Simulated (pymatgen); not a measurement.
# Simulated X-ray powder pattern of ScS

ScS, cubic, space group Fm3̄m (No. 225), a = 5.166 Å. What is shown is a simulation from the crystal structure: Cu Kα radiation (1.5418 Å), from 10° to 80°, kinematic theory, the atoms at rest. Lines under 0.5 % of the strongest are left out.

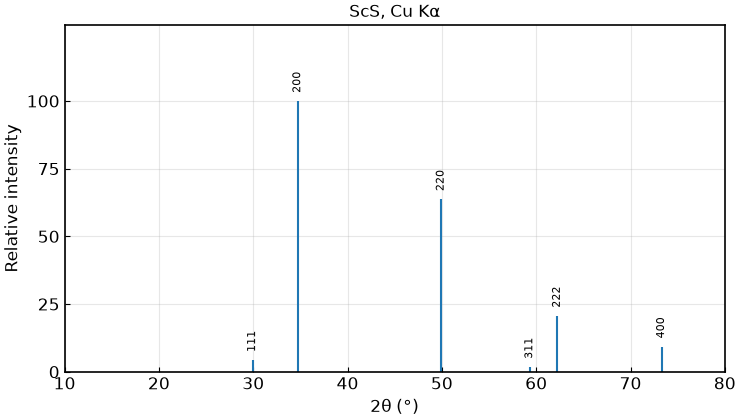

The strongest line is (200) at 2θ = 34.73°, which by Bragg's law belongs to a spacing of 2.583 Å. The next strongest, (220) at 49.93°, reaches 64 % of it. The first line, (111) at 29.96°, comes from the widest-spaced planes that reflect noticeably, 2.983 Å apart. In a cubic cell a = d√(h² + k² + l²); (220) at 49.93° has d = 1.8265 Å and so gives a = 1.8265 × √8 = 5.166 Å.

Run time: 2.5 s on 1 thread of Arm Neoverse N1, shared host (pymatgen, X-ray powder pattern, ScS).
